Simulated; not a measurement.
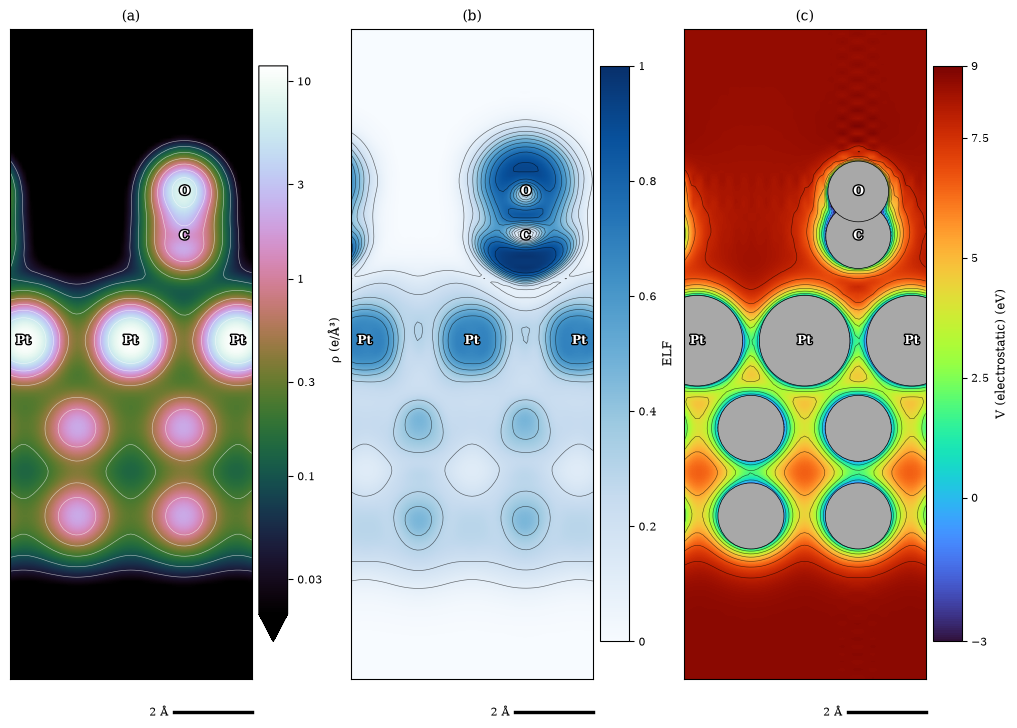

Pt12CO (slab). (a) valence pseudo-density; (b) electron localisation function; (c) electrostatic potential energy of an electron on the (010) plane of the calculation cell, a cut from vacuum to vacuum. Grey discs cover the atomic cores in the potential map.

Not relaxed (largest force 1.3 eV/Å).

The calculation used Kohn-Sham DFT of a periodic cell, PBE, built-in PAW.

In a PAW calculation such maps are meaningful between the atoms, not at the nuclei.

The calculation's input:

```
crystal:
  lattice:
    - [5.5377774675, 0.0, 0.0]
    - [-2.7688887338, 4.7958559674, 0.0]
    - [0.0, 0.0, 23.6715763682]
  atoms:
    - { symbol: Pt, position: [0.3333333333, 0.1666666667, 0.3379580589] }
    - { symbol: Pt, position: [0.3333333333, 0.6666666667, 0.3379580589] }
    - { symbol: Pt, position: [0.8333333333, 0.1666666667, 0.3379580589] }
    - { symbol: Pt, position: [0.8333333333, 0.6666666667, 0.3379580589] }
    - { symbol: Pt, position: [0.6666666667, 0.3333333333, 0.4334645072] }
    - { symbol: Pt, position: [0.6666666667, 0.8333333333, 0.4334645072] }
    - { symbol: Pt, position: [0.1666666667, 0.3333333333, 0.4334645072] }
    - { symbol: Pt, position: [0.1666666667, 0.8333333333, 0.4334645072] }
    - { symbol: Pt, position: [0.0, 0.5, 0.5289709554] }
    - { symbol: Pt, position: [0.0, 0.0, 0.5289709554] }
    - { symbol: Pt, position: [0.5, 0.5, 0.5289709554] }
    - { symbol: Pt, position: [0.5, 0.0, 0.5289709554] }
    - { symbol: C, position: [0.25, 0.5, 0.6430318003] }
    - { symbol: O, position: [0.25, 0.5, 0.6916132713] }
hamiltonian:
  xc: pbe
  pseudopotentials: { kind: paw }
kpoints:
  mp_grid: { grid: [6, 6, 1] }
scf:
  occupations: { method: fermi_dirac, width: 0.05 }
output:
  forces: true
  eigenvalues: true
  write_density: true
  write_potential: true
  elf: true
  volumetric_format: npy
efield:
  axis: 3
  dipole_correction: true
  ramp_width: 0.04
```

Run with:

```sh
dft run input.yaml --threads 4 --pin off --max-ram 11264MiB --backend cpu --events-out ev --progress --plain --runs-dir out
```

Question: What do the fields say about this system?

Answer:
- Atoms in the plane: Pt, C and O.
- Atoms just off the plane (Pt, 0.8 Å away) can leave unmarked features too.
- C–O (1.15 Å): ρ is about 4 e/Å³ halfway; the ELF peaks at about 0.85 between the atoms.
- Pt–C (3.03 Å): the density is about 0.13 e/Å³ at the midpoint; the ELF peaks at about 0.95 in the valence shell of C, 0.8 Å from its nucleus, and drops to about 0.10 between the two atoms.
- The density dies away to nearly zero in the vacuum.
- The ELF also peaks beside O, away from the bonds: lone-pair regions.
- The features right at Pt lie inside the PAW spheres, where the map follows smoothed inner orbitals and isn't to be read closely.
- Outside the cores the potential energy rises away from the atoms and is highest in the vacuum; its zero is arbitrary.

Question: Does the calculation make it a metal, or give it a gap?

Answer: It is metallic or semimetallic at this level of theory: no gap opens.

Time and hardware: the PBE single point behind this (14 atoms in its input) needed 56 s of wall time on 4 threads of Arm Neoverse V1, with a peak memory of 2.2 GiB. The host was shared, and the program was a development build.
